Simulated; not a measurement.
TiAu: geometry relaxation (part 1 of 2)

System: TiAu (Pmma, 4 atoms in the cell).
Method: DFT PBE, scalar-relativistic, plane waves, PAW, no spin polarisation.

The structure derives from a Materials Project entry.

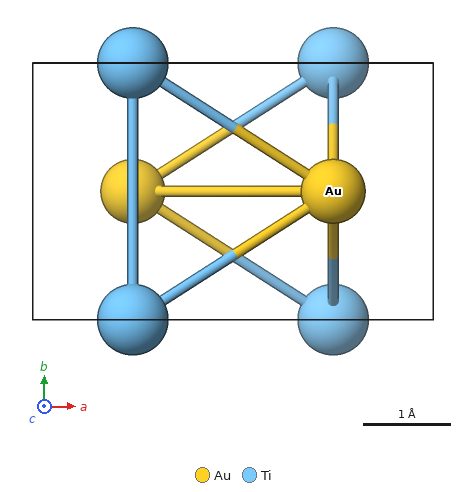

**Figure 1.** The starting structure (ball-and-stick view of the cell of the calculation, along the c axis). An atom can appear more than once, as a periodic image. Near neighbours in the periodic cell (some may lie outside the picture): Au has 4 Au at 2.90 to 2.97 Å and 8 Ti at 2.85 to 2.91 Å; Ti has 8 Au at 2.85 to 2.91 Å and 4 Ti at 2.93 to 2.97 Å.

**Input**
```yaml
crystal:
  lattice:
    - [4.6380821236, 0.0, 0.0]
    - [0.0, 2.9699290042, 0.0]
    - [0.0, 0.0, 4.9721813081]
  atoms:
    - { symbol: Au, position: [0.25, 0.5, 0.32411048] }
    - { symbol: Au, position: [0.75, 0.5, 0.67588952] }
    - { symbol: Ti, position: [0.25, 0.0, 0.82019051] }
    - { symbol: Ti, position: [0.75, 0.0, 0.17980949] }
basis:
  ecutwfc: 420
  ecutrho_ratio: 4
kpoints:
  mp_grid: { grid: [4, 6, 4] }
hamiltonian:
  xc: pbe
scf:
  occupations: { method: gaussian, width: 0.05 }
output:
  forces: true
  stress: true
  eigenvalues: true
relax:
  f_tol: 0.03
  max_steps: 60
  cell: { stress_tol: 0.3 }
```

Hardware: 4 threads of Arm Neoverse V2, 24 GiB of memory available, shared host.

Command:
```bash
dft run input.yaml --threads 4 --pin off --max-ram 7168MiB --backend cpu --events-out ev --progress --plain --runs-dir out
```

**The program's output**
```
Engine: dft, aarch64-unknown-linux-gnu
Pseudopotentials: kind: paw
Pseudopotential: Au, paw, valence charge 19, recommended cutoff 420 eV (normal), Au.paw
Pseudopotential: Ti, paw, valence charge 12, recommended cutoff 420 eV (normal), Ti.paw
Functional definition: PBE
  parameter kappa = 0.804
  parameter beta = 0.06672455060314922
  exchange = pbe_x(kappa = kappa, mu = beta*pi^2/3)
  correlation = pbe_c(beta = beta)
Crystal: 4 atoms, lattice volume = 68.491 Å³
Basis set: ecut = 420 eV, 1339 PW (Γ), exchange–correlation on 64×40×72 points (8 copies of the dense FFT grid, shifted against one another)
Bands: 38, of which v1, the nominal top of the filled ones, is band 31 counted from 1 (30 counted from 0)
Symmetry: 8 space group operations
Space group: Pmma (ITA 51), of the structure as read, at distance tolerance 4.1e-5 Å
k-points: 36 of 96
Non-local potential: Au, projectors of the file, l = 0: 3, l = 1: 2, l = 2: 2, l = 3: 1
Non-local potential: Ti, projectors of the file, l = 0: 3, l = 1: 2, l = 2: 3, l = 3: 1
PAW form: soft (Blöchl's): semilocal exchange-correlation on the pseudo side does not see the compensation charge
PAW one-centre angular grid: Au, 590 points (default); XC on 64 Gauss nodes
PAW one-centre angular grid: Ti, 590 points (default); XC on 64 Gauss nodes
Initial density: superposition of atomic densities (neutral atoms: chi_scale 0, normalization atom), corrected by the library's trained network
Initial wavefunctions: pseudopotential atomic-orbital guess
Functional: x = pbe(κ = 0.804, μ = 0.2195149727645171), c = pbe(β = 0.06672455060314922)
SCF iter   1: F=—  HF=-31299.499865 eV  |F-HF|=—  |Δ(HF+E_count)|=         —  Δρ=6.18e-3  dr2=1.59e-2  ethr=1.77e-3  ⟨swp⟩=3.6  Hψ=4154  notcnv=0
preconditioner: auto → Kerker (q_TF=auto, 2.683 Å⁻¹)  [metal: Δε(μ)=0.025 eV  Ē_g=5.495 eV  σ=0.050 eV  W_gap=0.27  n_scr=20 (ndim 8)  ℏωp=24.6 eV  f_vac=0.000  D(μ)=11.13/eV (n_scr^D=184)]
SCF iter   2: F=—  HF=-31299.499878 eV  |F-HF|=—  |Δ(HF+E_count)|=   1.34e-5  Δρ=3.29e-3  dr2=5.27e-3  ethr=2.57e-5  ⟨swp⟩=2.2  Hψ=1976  notcnv=0
SCF iter   3: F=—  HF=-31299.499493 eV  |F-HF|=—  |Δ(HF+E_count)|=   3.85e-4  Δρ=8.95e-4  dr2=5.85e-4  ethr=8.51e-6  ⟨swp⟩=2.2  Hψ=1825  notcnv=0
SCF iter   4: F=—  HF=-31299.499420 eV  |F-HF|=—  |Δ(HF+E_count)|=   7.30e-5  Δρ=3.64e-4  dr2=8.49e-5  ethr=9.44e-7  ⟨swp⟩=2.4  Hψ=1963  notcnv=0
SCF iter   5: F=—  HF=-31299.499448 eV  |F-HF|=—  |Δ(HF+E_count)|=   2.81e-5  Δρ=9.18e-5  dr2=8.74e-6  ethr=1.37e-7  ⟨swp⟩=2.1  Hψ=1531  notcnv=0
SCF iter   6: F=—  HF=-31299.499447 eV  |F-HF|=—  |Δ(HF+E_count)|=   1.13e-6  Δρ=2.34e-5  dr2=3.22e-7  ethr=1.41e-8  ⟨swp⟩=2.0  Hψ=1820  notcnv=0
SCF iter   7: F=-31299.499447 eV  HF=-31299.499447 eV  |F-HF|=3.13e-9  |Δ(HF+E_count)|=   2.32e-8  Δρ=4.99e-6  dr2=1.60e-8  ethr=1.61e-10  ⟨swp⟩=7.2  Hψ=4990  notcnv=0
SCF 1 converged in 7 iterations: F = -31299.499447 eV  dr2 = 1.60e-8
  greatest PAW one-centre occupation: 1.000 electrons in one spin orbital (limit 2), on the Au atom at site 1 (counted from 0), in its partial waves of l = 0
relax step   1: F+E_penalty+E_count = -31299.49944669 eV  Δ(F+E_penalty+E_count) = +0.000e0 eV  max|allowed force component| = 3.023e-1 eV/Å  Δτ_max = 0.0000 Å  P = -1.622 GPa  Ω = 68.491 Å³  (7 SCF iters, dr2 threshold 1.00e-7 eV, accepted)
Crystal: 4 atoms, lattice volume = 66.405 Å³
Basis set: ecut = 420 eV, 1327 PW (Γ), exchange–correlation on 64×40×72 points (8 copies of the dense FFT grid, shifted against one another)
Initial density: handed on by an earlier stage of this run
Initial wavefunctions: those handed on with the density
iter 1 solved again at ethr=1.37e-3 eV; its pass at ethr=3.10e-3 eV (dr2=8.52e-1 eV) is discarded
SCF iter   1: F=—  HF=-31299.722773 eV  |F-HF|=—  |Δ(HF+E_count)|=         —  Δρ=2.77e-2  dr2=8.54e-1  ethr=1.37e-3  ⟨swp⟩=1.0  Hψ=5955  notcnv=0
preconditioner: auto → Kerker (q_TF=auto, 2.697 Å⁻¹)  [metal: Δε(μ)=0.025 eV  Ē_g=5.624 eV  σ=0.050 eV  W_gap=0.28  n_scr=22 (ndim 8)  ℏωp=25.0 eV  f_vac=0.000  D(μ)=5.23/eV (n_scr^D=66)]
SCF iter   2: F=—  HF=-31299.569343 eV  |F-HF|=—  |Δ(HF+E_count)|=   1.53e-1  Δρ=1.36e-2  dr2=2.99e-1  ethr=1.37e-3  ⟨swp⟩=2.0  Hψ=1585  notcnv=0
SCF iter   3: F=—  HF=-31299.498159 eV  |F-HF|=—  |Δ(HF+E_count)|=   7.12e-2  Δρ=2.43e-3  dr2=1.05e-2  ethr=4.83e-4  ⟨swp⟩=2.0  Hψ=2158  notcnv=0
SCF iter   4: F=—  HF=-31299.495871 eV  |F-HF|=—  |Δ(HF+E_count)|=   2.29e-3  Δρ=8.96e-4  dr2=1.14e-3  ethr=1.70e-5  ⟨swp⟩=2.0  Hψ=1804  notcnv=0  defer=1
SCF iter   5: F=—  HF=-31299.495607 eV  |F-HF|=—  |Δ(HF+E_count)|=   2.63e-4  Δρ=2.60e-4  dr2=5.66e-5  ethr=1.84e-6  ⟨swp⟩=2.0  Hψ=1885  notcnv=0  defer=1
SCF iter   6: F=—  HF=-31299.495565 eV  |F-HF|=—  |Δ(HF+E_count)|=   4.28e-5  Δρ=7.03e-5  dr2=2.85e-6  ethr=9.14e-8  ⟨swp⟩=2.1  Hψ=1961  notcnv=0  defer=1
SCF iter   7: F=-31299.495564 eV  HF=-31299.495564 eV  |F-HF|=1.50e-8  |Δ(HF+E_count)|=   3.71e-7  Δρ=1.91e-5  dr2=1.71e-7  ethr=6.45e-10  ⟨swp⟩=7.1  Hψ=5752  notcnv=0
SCF 2 converged in 7 iterations: F = -31299.495564 eV  dr2 = 1.71e-7
relax step   2: F+E_penalty+E_count = -31299.49556426 eV  Δ(F+E_penalty+E_count) = +3.882e-3 eV  max|allowed force component| = 2.985e-1 eV/Å  Δτ_max = 0.1018 Å  P = +3.850 GPa  Ω = 66.405 Å³  energy of the carried Pulay correction = +5.341e-4 eV  (7 SCF iters, dr2 threshold 4.00e-7 eV, rejected (line search))
Crystal: 4 atoms, lattice volume = 67.989 Å³
iter 1 solved again at ethr=2.72e-4 eV; its pass at ethr=3.10e-3 eV (dr2=1.68e-1 eV) is discarded
SCF iter   1: F=—  HF=-31299.576802 eV  |F-HF|=—  |Δ(HF+E_count)|=         —  Δρ=1.33e-2  dr2=1.69e-1  ethr=2.72e-4  ⟨swp⟩=1.0  Hψ=6183  notcnv=0
preconditioner: auto → Kerker (q_TF=auto, 2.687 Å⁻¹)  [metal: Δε(μ)=0.005 eV  Ē_g=5.633 eV  σ=0.050 eV  W_gap=0.05  n_scr=22 (ndim 8)  ℏωp=24.7 eV  f_vac=0.000  D(μ)=10.37/eV (n_scr^D=182)]
SCF iter   2: F=—  HF=-31299.547157 eV  |F-HF|=—  |Δ(HF+E_count)|=   2.96e-2  Δρ=5.34e-3  dr2=4.56e-2  ethr=2.72e-4  ⟨swp⟩=2.0  Hψ=1596  notcnv=0
SCF iter   3: F=—  HF=-31299.536924 eV  |F-HF|=—  |Δ(HF+E_count)|=   1.02e-2  Δρ=1.76e-3  dr2=5.55e-3  ethr=7.36e-5  ⟨swp⟩=2.0  Hψ=2033  notcnv=0
SCF iter   4: F=—  HF=-31299.535644 eV  |F-HF|=—  |Δ(HF+E_count)|=   1.28e-3  Δρ=6.05e-4  dr2=3.65e-4  ethr=8.94e-6  ⟨swp⟩=2.0  Hψ=1909  notcnv=0
SCF iter   5: F=—  HF=-31299.535565 eV  |F-HF|=—  |Δ(HF+E_count)|=   7.90e-5  Δρ=1.64e-4  dr2=2.78e-5  ethr=5.89e-7  ⟨swp⟩=2.3  Hψ=1861  notcnv=0
SCF iter   6: F=—  HF=-31299.535517 eV  |F-HF|=—  |Δ(HF+E_count)|=   4.87e-5  Δρ=4.70e-5  dr2=1.61e-6  ethr=4.48e-8  ⟨swp⟩=2.3  Hψ=1943  notcnv=0
SCF iter   7: F=—  HF=-31299.535525 eV  |F-HF|=—  |Δ(HF+E_count)|=   8.69e-6  Δρ=9.62e-6  dr2=5.82e-8  ethr=2.59e-9  ⟨swp⟩=2.0  Hψ=1948  notcnv=0
SCF iter   8: F=—  HF=-31299.535525 eV  |F-HF|=—  |Δ(HF+E_count)|=   4.54e-9  Δρ=2.29e-6  dr2=2.51e-9  ethr=9.39e-11  ⟨swp⟩=2.5  Hψ=2142  notcnv=0
SCF iter   9: F=-31299.535525 eV  HF=-31299.535525 eV  |F-HF|=4.00e-11  |Δ(HF+E_count)|=  2.76e-10  Δρ=6.03e-7  dr2=1.51e-10  ethr=2.32e-12  ⟨swp⟩=3.9  Hψ=4200  notcnv=0
the search or the solves at the SCF's close seem to have found levels that the self-consistency loop had missed (the run counts 3). By its estimate they hold under 1e-12 electrons; where the run keeps them, the occupations were computed again with them
SCF 3 converged in 9 iterations: F = -31299.535525 eV  dr2 = 1.51e-10
relax step   3: F+E_penalty+E_count = -31299.53552531 eV  Δ(F+E_penalty+E_count) = -3.608e-2 eV  max|allowed force component| = 4.354e-2 eV/Å  Δτ_max = 0.0616 Å  P = -0.278 GPa  Ω = 67.989 Å³  energy of the carried Pulay correction = +1.271e-4 eV  (9 SCF iters, accepted)
Crystal: 4 atoms, lattice volume = 67.529 Å³
Basis set: ecut = 420 eV, 1335 PW (Γ), exchange–correlation on 64×40×72 points (8 copies of the dense FFT grid, shifted against one another)
iter 1 solved again at ethr=5.88e-5 eV; its pass at ethr=3.10e-3 eV (dr2=3.64e-2 eV) is discarded
SCF iter   1: F=—  HF=-31299.543310 eV  |F-HF|=—  |Δ(HF+E_count)|=         —  Δρ=4.33e-3  dr2=3.67e-2  ethr=5.88e-5  ⟨swp⟩=1.1  Hψ=4615  notcnv=0
preconditioner: auto → Kerker (q_TF=auto, 2.690 Å⁻¹)  [metal: Δε(μ)=0.038 eV  Ē_g=5.564 eV  σ=0.050 eV  W_gap=0.37  n_scr=22 (ndim 8)  ℏωp=24.7 eV  f_vac=0.000  D(μ)=10.44/eV (n_scr^D=182)]
SCF iter   2: F=—  HF=-31299.538683 eV  |F-HF|=—  |Δ(HF+E_count)|=   4.63e-3  Δρ=2.30e-3  dr2=1.24e-2  ethr=5.88e-5  ⟨swp⟩=1.0  Hψ=1369  notcnv=0
SCF iter   3: F=—  HF=-31299.536299 eV  |F-HF|=—  |Δ(HF+E_count)|=   2.38e-3  Δρ=4.27e-4  dr2=1.92e-4  ethr=2.00e-5  ⟨swp⟩=2.0  Hψ=1876  notcnv=0
SCF iter   4: F=—  HF=-31299.536263 eV  |F-HF|=—  |Δ(HF+E_count)|=   3.54e-5  Δρ=1.94e-4  dr2=3.54e-5  ethr=3.09e-7  ⟨swp⟩=2.3  Hψ=1766  notcnv=0
SCF iter   5: F=—  HF=-31299.536256 eV  |F-HF|=—  |Δ(HF+E_count)|=   7.59e-6  Δρ=9.04e-5  dr2=5.33e-6  ethr=5.72e-8  ⟨swp⟩=2.3  Hψ=1975  notcnv=0
SCF iter   6: F=-31299.536255 eV  HF=-31299.536255 eV  |F-HF|=1.17e-7  |Δ(HF+E_count)|=   1.04e-6  Δρ=2.64e-5  dr2=3.52e-7  ethr=6.45e-10  ⟨swp⟩=3.3  Hψ=5278  notcnv=0
SCF 4 converged in 6 iterations: F = -31299.536255 eV  dr2 = 3.52e-7
relax step   4: F+E_penalty+E_count = -31299.53625471 eV  Δ(F+E_penalty+E_count) = -7.294e-4 eV  max|allowed force component| = 1.550e-2 eV/Å  Δτ_max = 0.0137 Å  P = +0.630 GPa  Ω = 67.529 Å³  energy of the carried Pulay correction = +2.442e-4 eV  (6 SCF iters, dr2 threshold 4.00e-7 eV, accepted)
Crystal: 4 atoms, lattice volume = 67.869 Å³
iter 1 solved again at ethr=1.19e-5 eV; its pass at ethr=3.10e-3 eV (dr2=7.38e-3 eV) is discarded
SCF iter   1: F=—  HF=-31299.538169 eV  |F-HF|=—  |Δ(HF+E_count)|=         —  Δρ=2.29e-3  dr2=7.72e-3  ethr=1.19e-5  ⟨swp⟩=2.0  Hψ=5438  notcnv=0
preconditioner: auto → Kerker (q_TF=auto, 2.687 Å⁻¹)  [metal: Δε(μ)=0.010 eV  Ē_g=5.606 eV  σ=0.050 eV  W_gap=0.11  n_scr=22 (ndim 8)  ℏωp=24.7 eV  f_vac=0.000  D(μ)=10.26/eV (n_scr^D=170)]
SCF iter   2: F=—  HF=-31299.537224 eV  |F-HF|=—  |Δ(HF+E_count)|=   9.45e-4  Δρ=9.31e-4  dr2=1.85e-3  ethr=1.19e-5  ⟨swp⟩=1.3  Hψ=1381  notcnv=0
SCF iter   3: F=—  HF=-31299.536893 eV  |F-HF|=—  |Δ(HF+E_count)|=   3.31e-4  Δρ=2.86e-4  dr2=1.60e-4  ethr=2.98e-6  ⟨swp⟩=1.8  Hψ=1543  notcnv=0
SCF iter   4: F=—  HF=-31299.536841 eV  |F-HF|=—  |Δ(HF+E_count)|=   5.14e-5  Δρ=1.12e-4  dr2=9.81e-6  ethr=2.58e-7  ⟨swp⟩=2.1  Hψ=1830  notcnv=0
SCF iter   5: F=—  HF=-31299.536839 eV  |F-HF|=—  |Δ(HF+E_count)|=   2.23e-6  Δρ=3.39e-5  dr2=9.63e-7  ethr=1.58e-8  ⟨swp⟩=2.0  Hψ=1892  notcnv=0
SCF iter   6: F=-31299.536839 eV  HF=-31299.536839 eV  |F-HF|=1.09e-7  |Δ(HF+E_count)|=   1.49e-7  Δρ=1.17e-5  dr2=1.36e-7  ethr=6.45e-10  ⟨swp⟩=4.8  Hψ=5055  notcnv=0
SCF 5 converged in 6 iterations: F = -31299.536839 eV  dr2 = 1.36e-7
relax step   5: F+E_penalty+E_count = -31299.53683886 eV  Δ(F+E_penalty+E_count) = -5.842e-4 eV  max|allowed force component| = 2.391e-3 eV/Å  Δτ_max = 0.0034 Å  P = -0.078 GPa  Ω = 67.869 Å³  energy of the carried Pulay correction = +1.574e-4 eV  (6 SCF iters, dr2 threshold 4.00e-7 eV, accepted)
Initial wavefunctions: pseudopotential atomic-orbital guess (no wavefunctions were taken with the density)
iter 1 solved again at ethr=7.40e-9 eV; its pass at ethr=3.10e-3 eV (dr2=4.59e-6 eV) is discarded
SCF iter   1: F=—  HF=-31299.536668 eV  |F-HF|=—  |Δ(HF+E_count)|=         —  Δρ=1.22e-4  dr2=5.14e-7  ethr=7.40e-9  ⟨swp⟩=4.1  Hψ=8261  notcnv=0
preconditioner: auto → Kerker (q_TF=auto, 2.687 Å⁻¹)  [metal: Δε(μ)=0.006 eV  Ē_g=5.581 eV  σ=0.050 eV  W_gap=0.06  n_scr=22 (ndim 8)  ℏωp=24.7 eV  f_vac=0.000  D(μ)=10.48/eV (n_scr^D=182)]
SCF iter   2: F=—  HF=-31299.536678 eV  |F-HF|=—  |Δ(HF+E_count)|=   9.81e-6  Δρ=6.18e-5  dr2=1.30e-7  ethr=8.30e-10  ⟨swp⟩=2.6  Hψ=2378  notcnv=0
SCF iter   3: F=—  HF=-31299.536685 eV  |F-HF|=—  |Δ(HF+E_count)|=   7.02e-6  Δρ=3.76e-6  dr2=4.61e-9  ethr=2.10e-10  ⟨swp⟩=2.5  Hψ=2159  notcnv=0
iter 4 did not close the SCF: its close was put off for the readings that it lacked (scf_convergence_deferred on its scf_iter line)
SCF iter   4: F=-31299.536685 eV  HF=-31299.536685 eV  |F-HF|=2.40e-10  |Δ(HF+E_count)|=   1.71e-8  Δρ=9.33e-7  dr2=9.48e-10  ethr=7.43e-12  ⟨swp⟩=2.4  Hψ=2011  notcnv=0
iter 5 did not close the SCF: its close was put off for the readings that it lacked (scf_convergence_deferred on its scf_iter line)
SCF iter   5: F=-31299.536685 eV  HF=-31299.536685 eV  |F-HF|=7.28e-12  |Δ(HF+E_count)|=  1.16e-10  Δρ=2.66e-7  dr2=4.02e-11  ethr=1.53e-12  ⟨swp⟩=2.0  Hψ=1888  notcnv=0
SCF iter   6: F=-31299.536685 eV  HF=-31299.536685 eV  |F-HF|=1.46e-11  |Δ(HF+E_count)|=  2.18e-11  Δρ=1.07e-7  dr2=4.80e-12  ethr=1.00e-12  ⟨swp⟩=2.0  Hψ=3568  notcnv=0
SCF 6 converged in 6 iterations: F = -31299.536685 eV  dr2 = 4.80e-12
relax step   6: F+E_penalty+E_count = -31299.53668514 eV  Δ(F+E_penalty+E_count) = +1.537e-4 eV  max|allowed force component| = 2.188e-3 eV/Å  Δτ_max = 0.0000 Å  P = -0.077 GPa  Ω = 67.869 Å³  stress off target by 1.47e-1 GPa  SCF on the basis re-selected at this cell (its energy is not comparable with the rows above)  (6 SCF iters)
```

The PBE cell relaxation behind this (4 atoms in its input) took 8.7 s (wall time) on 4 threads of Arm Neoverse V2. The machine was shared with other jobs. The program was a development build.
